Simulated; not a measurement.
**TaC (Fm-3m): thermal expansion from first principles**

Wanted: α(T), C_P(T) and B(T) of TaC in the quasi-harmonic approximation.

Program: an electronic-structure code. Level of theory: DFT RPBE, scalar-relativistic, plane waves, PAW. Results are calculated unless marked as measured.

The database entry behind the starting cell differs from later determinations by our own check (0.1 to 0.3 % short, probably kX units), so it need not match the best structure at ambient conditions.

### 1. Set-up

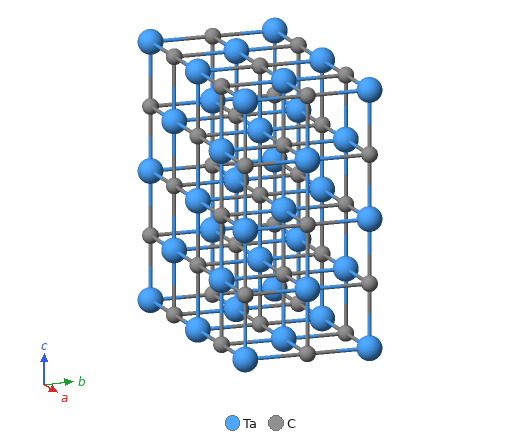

The starting structure, seen slightly off an axis (tantalum blue, carbon grey). 2×1×2 cells are drawn. This picture shows the conventional cell, with its axes. Some periodic images of atoms are drawn too.

### 2. Probe on a coarse mesh

Before spending time, one coarse run tells the gap and the pressure of the starting cell.

input.yaml

```yaml
crystal:
  lattice:
    - [0.0, 2.223, 2.223]
    - [2.223, 0.0, 2.223]
    - [2.223, 2.223, 0.0]
  atoms:
    - { symbol: Ta, position: [0.0, 0.0, 0.0] }
    - { symbol: C, position: [0.5, 0.5, 0.5] }
kpoints:
  mp_grid: { grid: [8, 8, 8] }
hamiltonian:
  xc: rpbe
scf:
  occupations: { method: gaussian, width: 0.1 }
output:
  forces: true
  stress: true
  eigenvalues: true
```

Launch:

```
dft run input.yaml --threads 4 --pin off --max-ram 8192MiB --backend cpu --events-out ev --progress --plain --runs-dir out
```

Numbers of over 12 decimals in the logs are rounded to 6 here.

The program printed:

```text
Engine: dft, aarch64-unknown-linux-gnu
Pseudopotentials: kind: paw
Pseudopotential: Ta, paw, valence charge 13, recommended cutoff 420 eV (normal), Ta.paw
Pseudopotential: C, paw, valence charge 4, recommended cutoff 420 eV (normal), C.paw
Functional definition: RPBE
  parameter kappa = 0.804
  parameter beta = 0.066725
  exchange = rpbe_x(kappa = kappa, mu = beta*pi^2/3)
  correlation = pbe_c(beta = beta)
Crystal: 2 atoms, lattice volume = 21.971 Å³
Basis set: ecut = 420 eV, 411 PW (Γ), exchange–correlation on 48×48×48 points (8 copies of the dense FFT grid, shifted against one another)
Bands: 13, of which v1, the nominal top of the filled ones, is band 9 counted from 1 (8 counted from 0)
Symmetry: 48 space group operations
Space group: Fm-3m (ITA 225), of the structure as read, at distance tolerance 2.8e-5 Å
k-points: 29 of 512
Non-local potential: Ta, projectors of the file, l = 0: 3, l = 1: 2, l = 2: 2, l = 3: 1
Non-local potential: C, projectors of the file, l = 0: 2, l = 1: 2, l = 2: 1
PAW form: soft (Blöchl's): semilocal exchange-correlation on the pseudo side does not see the compensation charge
PAW frozen core: Ta, regenerated for the run's functional, and the local potential with it (the file was generated under x = pbe(κ = 0.804, μ = 0.219515), c = pbe(β = 0.066725))
PAW frozen core: C, regenerated for the run's functional, and the local potential with it (the file was generated under x = pbe(κ = 0.804, μ = 0.219515), c = pbe(β = 0.066725))
PAW one-centre angular grid: Ta, 590 points (default); XC on 64 Gauss nodes
PAW one-centre angular grid: C, 110 points (default); XC on 64 Gauss nodes
Initial density: superposition of atomic densities (neutral atoms: chi_scale 0, normalization atom), corrected by the library's trained network
Initial wavefunctions: pseudopotential atomic-orbital guess
Functional: x = rpbe, c = pbe(β = 0.066725)
SCF iter   1: F=—  HF=-10198.142475 eV  |F-HF|=—  |Δ(HF+E_count)|=         —  Δρ=2.76e-3  dr2=6.50e-4  ethr=1.77e-3  ⟨swp⟩=5.5  Hψ=1979  notcnv=0
preconditioner: auto → none  [insulator: Δε(μ)=0.367 eV  Ē_g=10.427 eV  σ=0.100 eV  W_gap=0.80  n_scr=8 (ndim 8)  ℏωp=23.8 eV  f_vac=0.000  D(μ)=1.01/eV (n_scr^D=14)  ε∞_Penn≈6.2]
SCF iter   2: F=—  HF=-10198.142621 eV  |F-HF|=—  |Δ(HF+E_count)|=   1.45e-4  Δρ=1.44e-3  dr2=2.04e-4  ethr=3.82e-6  ⟨swp⟩=2.2  Hψ=778  notcnv=0
SCF iter   3: F=—  HF=-10198.142682 eV  |F-HF|=—  |Δ(HF+E_count)|=   6.13e-5  Δρ=2.03e-4  dr2=5.77e-6  ethr=1.20e-6  ⟨swp⟩=2.1  Hψ=498  notcnv=0
SCF iter   4: F=—  HF=-10198.142684 eV  |F-HF|=—  |Δ(HF+E_count)|=   2.23e-6  Δρ=6.39e-5  dr2=3.27e-7  ethr=3.40e-8  ⟨swp⟩=2.2  Hψ=595  notcnv=0
iter 5 did not close the SCF: its close was put off for the readings that it lacked (scf_convergence_deferred on its scf_iter line)
SCF iter   5: F=-10198.142684 eV  HF=-10198.142684 eV  |F-HF|=1.26e-9  |Δ(HF+E_count)|=   9.91e-8  Δρ=4.99e-6  dr2=1.87e-9  ethr=1.92e-9  ⟨swp⟩=2.5  Hψ=609  notcnv=0
SCF iter   6: F=-10198.142684 eV  HF=-10198.142684 eV  |F-HF|=9.09e-12  |Δ(HF+E_count)|=   1.62e-9  Δρ=8.56e-7  dr2=5.91e-11  ethr=1.10e-11  ⟨swp⟩=2.2  Hψ=1239  notcnv=0
SCF 1 converged in 6 iterations: F = -10198.142684 eV  dr2 = 5.91e-11
  greatest PAW one-centre occupation: 0.999 electrons in one spin orbital (limit 2), on the Ta atom at site 0 (counted from 0), in its partial waves of l = 0
SCF converged after 6 iterations
Free energy (F): -10198.142684 eV
Harris-Foulkes:  -10198.142684 eV  (|F-HF|=9.09e-12)
Internal energy: -10198.137590 eV  (E = F + TS)
E sigma→0 (E₀):  -10198.140137 eV
Entropy (-TS):   -0.005095 eV (-2.547 meV/atom)
Fermi energy:    20.472881 eV
--- Per-component energies (eV) ---
  E_band       = -60.757466
  E_kinetic    = 457.755829
  E_local      = -547.189824  (includes V_loc(G=0)·N_el)
  E_nonlocal   = 39.648897
  E_hartree    = 186.965130
  E_xc         = -268.791830
  E_vxc        = -266.105681  (∫ρ·V_xc dr)
  E_paw        = -8509.385266  (= ΣΔE_a)
  E_vpaw       = -118.797239  (= ΣTr[D̂ρ^β])
  E_aug_tail   = 0.000142  (compensation charges beyond the density's cutoff)
  E_ewald      = -1557.098026
  E_core_change = -0.042641  (= ΣΔE_core)
  E_smearing   = -0.005095  (= −TS)
  E_closure    = 0.000000  (closes the sum)
  Σ components = -10198.142684   (vs F -10198.142684, Δ=0.00e0)
--- Forces (eV/Å), atoms counted from 1 ---
  atom   1  Ta    -0.00000000     0.00000000     0.00000000
  atom   2  C      0.00000000    -0.00000000    -0.00000000
  max |Σ_I F_I| component: 3.88e-30 eV/Å
--- Stress (GPa, compression-positive) ---
       11.082298       0.000000      -0.000000
       -0.000000      11.082298      -0.000000
       -0.000000      -0.000000      11.082298
  P = ⅓ Tr σ = 11.0823 GPa (110.823 kbar)
--- Band table (eV; the first three rows and the last of 29) ---
  k-point 0: bands = [... 5 lower, 18.9309, 18.9309, 18.9309, 19.7670, 19.7670, 19.7670, 20.9345, 20.9345]
  k-point 1: bands = [... 5 lower, 17.2728, 17.7819, 17.7819, 19.6000, 19.6000, 20.5641, 23.1218, 23.1218]
  k-point 2: bands = [... 5 lower, 14.9912, 16.1328, 16.1328, 20.7107, 20.7107, 21.2949, 26.0856, 26.0856]
  k-point 28: bands = [... 5 lower, 14.9384, 15.2282, 15.2282, 21.8960, 21.8960, 24.4368, 25.3090, 26.7030]
```

Run time: 0.92 s. Hardware: 4 threads of Arm Neoverse V2, shared host; peak memory 0.3 GiB.

Reading the cycles: dr2 is the Hartree energy of the density residual (eV), the measure of convergence; HF is the Harris–Foulkes estimate of the energy, which meets the free energy F at convergence.

This step gave:

* pressure: 11.08 GPa
* volume per atom: 10.99 Å³
* gap on the k-mesh: 0 eV

The start is under 11 GPa at this level and looks like a metal on this mesh.

### 3. A loose first relaxation

The start is far from rest, so a relaxation with loose thresholds first brings it near the minimum.

input.yaml: that of step 2 with these lines changed.

```diff
@@ -18 +18,6 @@
   eigenvalues: true
+relax:
+  adjacent_minimum: "off"
+  f_tol: 0.05
+  max_steps: 80
+  cell: { stress_tol: 0.5 }
```

The program printed:

```text
[...]
Crystal: 2 atoms, lattice volume = 21.971 Å³
Basis set: ecut = 420 eV, 411 PW (Γ), exchange–correlation on 48×48×48 points (8 copies of the dense FFT grid, shifted against one another)
Bands: 13, of which v1, the nominal top of the filled ones, is band 9 counted from 1 (8 counted from 0)
Symmetry: 48 space group operations
[...]
k-points: 29 of 512
[...]
SCF iter   1: F=—  HF=-10198.142475 eV  |F-HF|=—  |Δ(HF+E_count)|=         —  Δρ=2.76e-3  dr2=6.50e-4  ethr=1.77e-3  ⟨swp⟩=5.5  Hψ=1979  notcnv=0
[...]
SCF iter   6: F=-10198.142684 eV  HF=-10198.142684 eV  |F-HF|=9.09e-12  |Δ(HF+E_count)|=   1.62e-9  Δρ=8.56e-7  dr2=5.91e-11  ethr=1.10e-11  ⟨swp⟩=2.2  Hψ=1239  notcnv=0
SCF 1 converged in 6 iterations: F = -10198.142684 eV  dr2 = 5.91e-11
[...]
relax step   1: F+E_penalty+E_count = -10198.14268417 eV  Δ(F+E_penalty+E_count) = +0.000e0 eV  max|allowed force component| = 6.212e-30 eV/Å  Δτ_max = 0.0000 Å  P = +11.082 GPa  Ω = 21.971 Å³  (6 SCF iters, dr2 threshold 1.00e-7 eV, accepted)
Crystal: 2 atoms, lattice volume = 23.110 Å³
Basis set: ecut = 420 eV, 459 PW (Γ), exchange–correlation on 48×48×48 points (8 copies of the dense FFT grid, shifted against one another)
[...]
iter 1 solved again at ethr=1.49e-4 eV; its pass at ethr=3.10e-3 eV (dr2=2.53e-2 eV) is discarded
[...]
SCF iter   6: F=-10198.158477 eV  HF=-10198.158477 eV  |F-HF|=3.51e-10  |Δ(HF+E_count)|=   4.39e-9  Δρ=1.37e-6  dr2=4.63e-10  ethr=5.26e-11  ⟨swp⟩=1.9  Hψ=1192  notcnv=0
SCF 2 converged in 6 iterations: F = -10198.158477 eV  dr2 = 4.63e-10
relax step   2: F+E_penalty+E_count = -10198.15847652 eV  Δ(F+E_penalty+E_count) = -1.579e-2 eV  max|allowed force component| = 2.227e-30 eV/Å  Δτ_max = 0.0000 Å  P = -5.370 GPa  Ω = 23.110 Å³  energy of the carried Pulay correction = -1.983e-3 eV  (6 SCF iters, dr2 threshold 2.00e-7 eV, accepted)
Crystal: 2 atoms, lattice volume = 22.725 Å³
[...]
SCF iter   6: F=-10198.166008 eV  HF=-10198.166008 eV  |F-HF|=1.98e-10  |Δ(HF+E_count)|=  1.46e-10  Δρ=1.13e-6  dr2=2.83e-10  ethr=2.73e-11  ⟨swp⟩=1.4  Hψ=1016  notcnv=0
SCF 3 converged in 6 iterations: F = -10198.166008 eV  dr2 = 2.83e-10
relax step   3: F+E_penalty+E_count = -10198.16600761 eV  Δ(F+E_penalty+E_count) = -7.531e-3 eV  max|allowed force component| = 2.334e-30 eV/Å  Δτ_max = 0.0000 Å  P = -0.285 GPa  Ω = 22.725 Å³  energy of the carried Pulay correction = -1.325e-3 eV  (6 SCF iters, dr2 threshold 2.00e-7 eV, accepted)
[...]
SCF iter   6: F=-10198.167589 eV  HF=-10198.167589 eV  |F-HF|=1.82e-12  |Δ(HF+E_count)|=  7.28e-12  Δρ=6.42e-9  dr2=5.15e-15  ethr=1.00e-12  ⟨swp⟩=1.3  Hψ=881  notcnv=0
SCF 4 converged in 6 iterations: F = -10198.167589 eV  dr2 = 5.15e-15
relax step   4: F+E_penalty+E_count = -10198.16758947 eV  Δ(F+E_penalty+E_count) = -1.582e-3 eV  max|allowed force component| = 2.498e-30 eV/Å  Δτ_max = 0.0000 Å  P = -0.207 GPa  Ω = 22.725 Å³  stress off target by 2.07e-1 GPa  SCF on the basis re-selected at this cell (its energy is not comparable with the rows above)  (6 SCF iters)
basis re-selected at this cell: Δ(F+E_penalty+E_count) = -1.582e-3 eV, ΔP = +0.078 GPa vs the last step (what re-selecting the basis moved, of the pressure what is left beyond the Pulay correction that the steps carried, after the strain that the cell walked since its last selection, with what the two solves' SCF thresholds leave and, on support functions, any second-order correction that the steps lacked; it is no m [...]
SCF converged after 6 iterations
Free energy (F): -10198.167589 eV
[...]
Internal energy: -10198.162524 eV  (E = F + TS)
E sigma→0 (E₀):  -10198.165057 eV
Entropy (-TS):   -0.005066 eV (-2.533 meV/atom)
Fermi energy:    19.736132 eV
[...]
--- Stress (GPa, compression-positive) ---
       -0.206836      -0.000000      -0.000000
       -0.000000      -0.206836       0.000000
       -0.000000       0.000000      -0.206836
  P = ⅓ Tr σ = -0.2068 GPa (-2.068 kbar)
--- Band table (eV; the first three rows and the last of 29) ---
  k-point 0: bands = [... 5 lower, 18.2674, 18.2674, 18.2674, 19.0623, 19.0623, 19.0623, 20.1720, 20.1720]
  k-point 1: bands = [... 5 lower, 16.6395, 17.1421, 17.1421, 18.9075, 18.9075, 19.8271, 22.2872, 22.2872]
  k-point 2: bands = [... 5 lower, 14.3896, 15.5467, 15.5467, 19.9695, 19.9695, 20.5257, 25.1377, 25.1377]
  k-point 28: bands = [... 5 lower, 14.3587, 14.6018, 14.6018, 21.1098, 21.1098, 23.4987, 24.3127, 25.6105]
--- Relaxed structure (3 steps of the walk, 3 accepted, 1 SCFs on fresh bases) ---
  F+E_penalty+E_count = -10198.16758947 eV   max|allowed force component| = 2.498e-30 eV/Å   (the final SCF, on the basis selected at the relaxed cell)
  cell:  # Å, volume = 22.7251 Å³
    - [0, 2.248151, 2.248151]
    - [2.248151, 0, 2.248151]
    - [2.248151, 2.248151, 0]
  atoms:
    - { symbol: Ta, position: [0, 0, 0] }
    - { symbol: C, position: [0.5, 0.5, 0.5] }
```

The job ended after 1.1 s (4 threads; peak memory 0.31 GiB; 3 s of CPU time).

Step by step:

| step | energy less that of the first step (eV) | largest force component (eV/Å) | pressure (GPa) | volume (Å³) |
| --- | --- | --- | --- | --- |
| 1 | 0.0000 | 0.0000 | 11.08 | 21.97 |
| 2 | -0.0158 | 0.0000 | -5.37 | 23.11 |
| 3 | -0.0233 | 0.0000 | -0.29 | 22.73 |
| 4* | -0.0249 | 0.0000 | -0.21 | 22.73 |

Relaxation steps marked * repeat the geometry before them on a plane-wave basis chosen anew for their cell, so energy and pressure can jump there.

The run keeps the 48 symmetry operations that it works with, so distortions that break them were not tested.

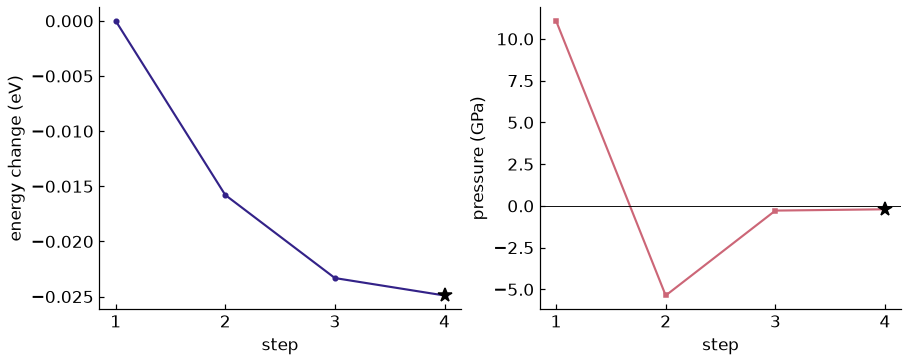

Energy and pressure along the relaxation. Stars mark steps on a basis chosen anew.

| conventional cell, symmetrised | before | after | change |
| --- | --- | --- | --- |
| a (Å) | 4.446 | 4.496 | +1.1 % |
| b (Å) | 4.446 | 4.496 | +1.1 % |
| c (Å) | 4.446 | 4.496 | +1.1 % |
| volume (Å³/atom) | 10.99 | 11.36 | +3.4 % |

The relaxed structure:

```xyz
2
Lattice="0.0000 2.2482 2.2482 2.2482 0.0000 2.2482 2.2482 2.2482 0.0000" Properties=species:S:1:pos:R:3 pbc="T T T"
Ta    0.0000    0.0000    0.0000
C     2.2482    2.2482    2.2482
```

Numbers from this step:

```
pressure        : -0.2068 GPa
volume per atom : 11.36 Å³
```

The relaxation ends with a pressure of -0.21 GPa.

### 4. Relaxation

Phonons are second derivatives about a minimum, so cell and atoms are relaxed first, inside the symmetry of the start.

input.yaml, the sections that differ from step 3:

```yaml
crystal:
  lattice:
    - [0.0, 2.2481510237, 2.2481510237]
    - [2.2481510237, 0.0, 2.2481510237]
    - [2.2481510237, 2.2481510237, 0.0]
  atoms:
    - { symbol: Ta, position: [0.0, 0.0, 0.0] }
    - { symbol: C, position: [0.5, 0.5, 0.5] }
kpoints:
  mp_grid: { grid: [16, 16, 16] }
relax:
  adjacent_minimum: "off"
  f_tol: 0.005
  max_steps: 80
  cell: { stress_tol: 0.05 }
# hamiltonian, scf, output: as in step 3
```

The program printed:

```text
[...]
Crystal: 2 atoms, lattice volume = 22.725 Å³
Basis set: ecut = 420 eV, 459 PW (Γ), exchange–correlation on 48×48×48 points (8 copies of the dense FFT grid, shifted against one another)
Bands: 13, of which v1, the nominal top of the filled ones, is band 9 counted from 1 (8 counted from 0)
Symmetry: 48 space group operations
[...]
k-points: 145 of 4096
[...]
k-point 144: bands = [... 5 lower, 14.3727, 14.6178, 14.6178, 21.1308, 21.1308, 23.5272, 24.3414, 25.6416]
--- Relaxed structure (3 steps of the walk, 3 accepted, 1 SCFs on fresh bases) ---
[...]
cell:  # Å, volume = 22.7048 Å³
    - [0, 2.247480, 2.247480]
    - [2.247480, 0, 2.247480]
    - [2.247480, 2.247480, 0]
  atoms:
    - { symbol: Ta, position: [0, 0, 0] }
    - { symbol: C, position: [0.5, 0.5, 0.5] }
[key lines of the parts left out:]
SCF converged after 8 iterations
Free energy (F): -10198.174542 eV
Fermi energy:    19.547174 eV
P = ⅓ Tr σ = -0.0021 GPa (-0.021 kbar)
```

It took 2.8 s on 4 threads; peak memory 0.38 GiB.

Little changed from the start: no atom moved by 0.005 Å and no cell edge by 0.1 %.

This step gave:

* pressure: -0.002054 GPa
* volume per atom: 11.35 Å³

### 5. Relaxing to small residual forces and stress

The relaxation is repeated with tighter thresholds on force and stress, since phonons are sensitive to what is left; a change of mesh or smearing in the input moves the cell too.

input.yaml, the sections that differ from step 4:

```yaml
crystal:
  lattice:
    - [0.0, 2.2474797267, 2.2474797267]
    - [2.2474797267, 0.0, 2.2474797267]
    - [2.2474797267, 2.2474797267, 0.0]
  atoms:
    - { symbol: Ta, position: [0.0, 0.0, 0.0] }
    - { symbol: C, position: [0.5, 0.5, 0.5] }
scf:
  occupations: { method: methfessel_paxton, width: 0.2 }
relax:
  adjacent_minimum: "off"
  f_tol: 0.001
  max_steps: 60
  cell: { stress_tol: 0.01 }
# kpoints, hamiltonian, output: as in step 4
```

The program printed:

```text
[...]
Crystal: 2 atoms, lattice volume = 22.705 Å³
Basis set: ecut = 420 eV, 459 PW (Γ), exchange–correlation on 48×48×48 points (8 copies of the dense FFT grid, shifted against one another)
Bands: 13, of which v1, the nominal top of the filled ones, is band 9 counted from 1 (8 counted from 0)
Symmetry: 48 space group operations
[...]
k-points: 145 of 4096
[...]
k-point 144: bands = [... 5 lower, 14.3743, 14.6194, 14.6194, 21.1327, 21.1327, 23.5290, 24.3435, 25.6440]
--- Relaxed structure (3 steps of the walk, 3 accepted, 1 SCFs on fresh bases) ---
[...]
cell:  # Å, volume = 22.7029 Å³
    - [0, 2.247419, 2.247419]
    - [2.247419, 0, 2.247419]
    - [2.247419, 2.247419, 0]
  atoms:
    - { symbol: Ta, position: [0, 0, 0] }
    - { symbol: C, position: [0.5, 0.5, 0.5] }
[key lines of the parts left out:]
SCF converged after 5 iterations
Free energy (F): -10198.172798 eV
Fermi energy:    19.552909 eV
P = ⅓ Tr σ = -0.0002 GPa (-0.002 kbar)
```

Run time: 2.5 s. Hardware: 4 threads; peak memory 0.38 GiB.

Little changed from the start: no atom moved by 0.005 Å and no cell edge by 0.1 %.

This step gave:

```yaml
pressure: -2.22e-4 GPa
```

The residual pressure is -2.2e-4 GPa, small enough for phonons.

### 6. A faulty attempt

This input was changed on purpose, to see how the program answers.

input.yaml

```yaml
crystal:
  lattice:
    - [0.0, 2.2474186164, 2.2474186164]
    - [2.2474186164, 0.0, 2.2474186164]
    - [2.2474186164, 2.2474186164, 0.0]
  atoms:
    - { symbol: Ta, position: [0.0, 0.0, 0.0] }
    - { symbol: C, position: [0.5, 0.5, 0.5] }
kpoints:
  mp_grid: { grid: [16, 16, 16] }
hamiltonian:
  xc: rpbe
scf:
  occupations: { method: methfessel_paxton, width: 0.2 }
  max_iter: 100
output:
  eigenvalues: true
phonons:
  method: dfpt
  qmesh: [4, 4, 4]
  thermal_expansion: { pressure: "5 eV" }
```

The program printed:

```text
Error: YAML parse error: error: line 21 column 34: expected [pressure], got [energy] (`eV`)
  --> <input>:21:34
   |
19 |   method: dfpt
20 |   qmesh: [4, 4, 4]
21 |   thermal_expansion: { pressure: "5 eV" }
   |                                  ^ expected [pressure], got [energy] (`eV`)
```

It took 0.02 s on 4 threads; peak memory 0.023 GiB.

The input was rejected at the start.

The program's message: “Error: YAML parse error: error: line 21 column 34: expected [pressure], got [energy] (`eV`)
  --> <input>:21:34
   |
19 |   method: dfpt
20 |   qmesh: [4, 4, 4]
21 |   thermal_expansion: { pressure: " …”

The fault put into the input: a pressure in the wrong unit.

(Continued in part 2 of 3.)

[Logs are printed without paths, hosts, clocks, repeated set-up lines and the standing remarks that a program may print on its own settings, such as how far it seeks lower states.]

[Hosts, paths, dates, database ids (printed as entryN), source tags and the programs' standing remarks are cut or masked in the printed files.]

[A step with changed settings may run another functional than the one named; its input shows which.]
